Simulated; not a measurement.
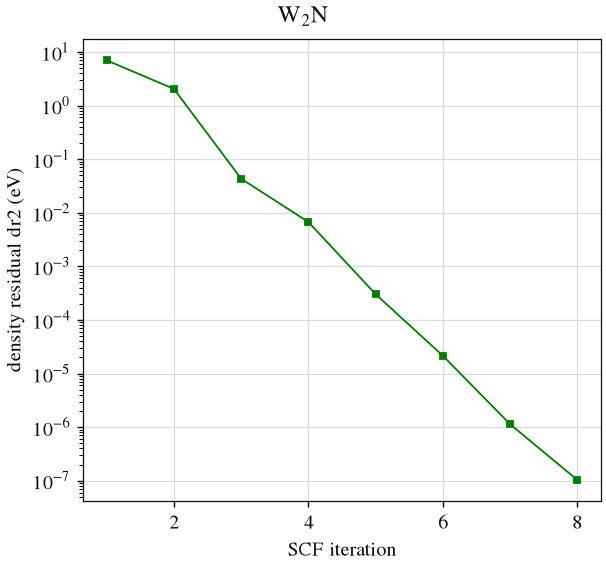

The plot shows the SCF iterations of a calculation: density residual dr2. The starting density is a sum of atomic densities corrected by a trained network.

Program: an electronic-structure code.

```
crystal:
  lattice:
    - [2.8347607762, -0.0200329176, 0.0037199499]
    - [-1.4347294036, 2.4576235789, 0.1255827416]
    - [0.0230986601, 0.9137640923, 17.628207897]
  atoms:
    - { symbol: W, position: [-0.0009468338, -0.0146368041, 0.0769771079] }
    - { symbol: W, position: [0.0130167624, 0.0047462588, 0.9243382907] }
    - { symbol: W, position: [0.338194289, 0.668707932, 0.2642551661] }
    - { symbol: W, position: [0.657561357, 0.3226375015, 0.7376144058] }
    - { symbol: W, position: [0.3150954731, 0.6730319753, 0.4171656123] }
    - { symbol: W, position: [0.6845318681, 0.3431710405, 0.5820582663] }
    - { symbol: "N", position: [-0.0019410696, 0.0047713133, 0.497840699] }
    - { symbol: "N", position: [0.3461798924, 0.6777128564, 0.1517129607] }
    - { symbol: "N", position: [0.6483082615, 0.3198579263, 0.8480374911] }
basis:
  ecutwfc: 420
kpoints:
  mp_grid: { grid: [18, 18, 4] }
hamiltonian:
  xc: pbe
scf:
  occupations: { method: gaussian, width: 0.15 }
output:
  forces: true
  stress: true
  eigenvalues: true
```

Launched with:
```bash
dft run input.yaml --threads 2 --pin off --max-ram 5120MiB --backend cpu --events-out ev --progress --plain --runs-dir out
```

### Did the calculation converge?

It did not finish: the time limit cut it off after 8 iterations. The residual is still falling at the last step (down to 10⁻⁷).

Timing: the PBE single point behind this (9 atoms in its input) was stopped at its time limit after 2.9 min of wall time on 2 threads of virtual AMD Turin (Zen 5), with a peak memory of 2.9 GiB. The host was shared with other jobs. The program was a development build.
